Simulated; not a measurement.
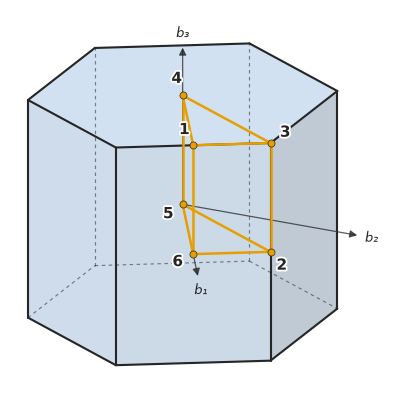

Crystal: ThSb, the end point of a relaxation at fixed volume with the program, DFT PBEsol, scalar-relativistic, plane waves, PAW; the starting structure was generated, so it need not be a known form of this composition. The first Brillouin zone of a primitive hexagonal lattice (hP; extended symbol hP2) is drawn with its special points numbered. Geometry calculated from the standardised cell; symmetry tolerance 0.002 Å.

a = 4.174 Å, b = 4.174 Å, c = 4.143 Å, α = 90.00°, β = 90.00°, γ = 120.00°.

Labels and path follow the convention of Hinuma et al. (2017), as computed by seekpath; the arrows show the directions of the reciprocal primitive vectors b₁, b₂, b₃, in which coordinates are given.

Q: Give the label and coordinates of each numbered point.

A:
| no. | label | coordinates |
| --- | --- | --- |
| 1 | L | (1/2, 0, 1/2) |
| 2 | K | (1/3, 1/3, 0) |
| 3 | H | (1/3, 1/3, 1/2) |
| 4 | A | (0, 0, 1/2) |
| 5 | Γ | (0, 0, 0) |
| 6 | M | (1/2, 0, 0) |

The PBEsol fixed-volume relaxation behind this (2 atoms in its input) took 14 s on 4 threads (processor not recorded). The program was a development build.
